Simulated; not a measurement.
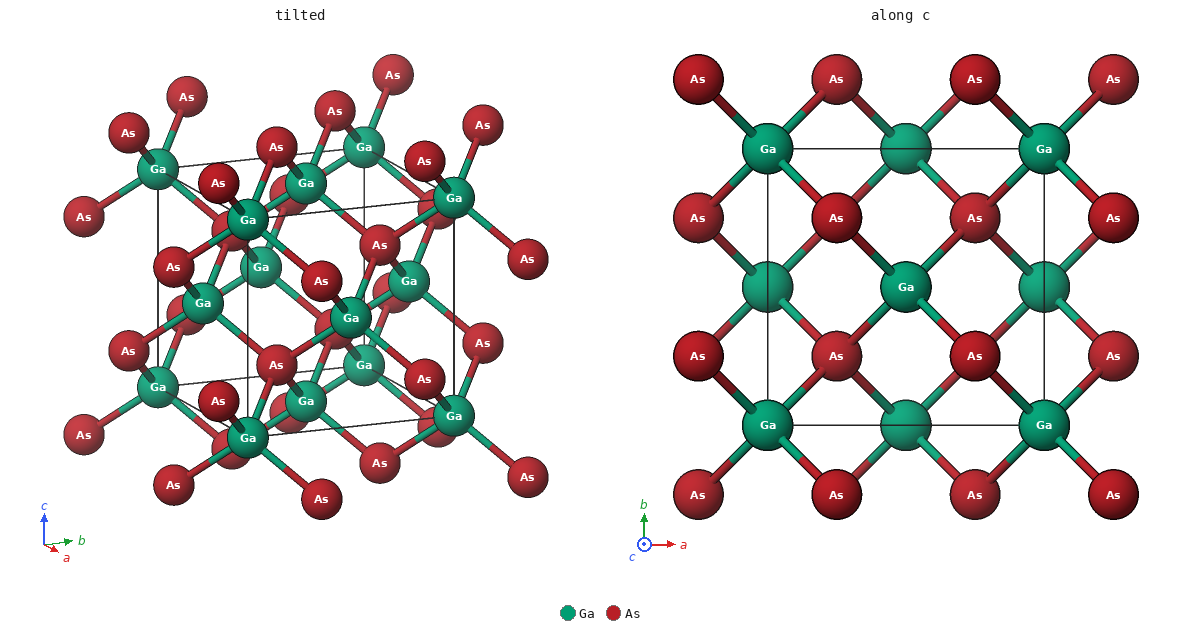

Ball-and-stick representation of a periodic structure, projected slightly off an axis and along the c axis. Thin lines show the conventional unit cell, with boundary atoms drawn in all their periodic places. Some neighbours outside the box are added.

Give a description of the structure.

Its composition is GaAs. It belongs to space group F-43m (No. 216) and has a face-centred cubic lattice. It adopts the structure known as zinc blende (sphalerite type). With Z = 4, the cell contains 4 Ga, 4 As. Ga bonds to four As in a tetrahedral arrangement. Each As atom has four Ga in a tetrahedral arrangement around it. The bonds build a three-dimensional framework.

Starting structure: a structure listed in the Materials Project. Earlier steps of the study, as a rule a relaxation of our own, may have changed the cell and positions, so they can lie some per cent off the listed ones. The program was used for an electronic-structure calculation on it.

Run time: the PBEsol single point behind this (2 atoms in its input) took 0.33 s of wall time on 8 threads of Arm Neoverse V2, with a peak memory of 0.28 GiB. The host was shared, so the time is rough. The program was a development build.
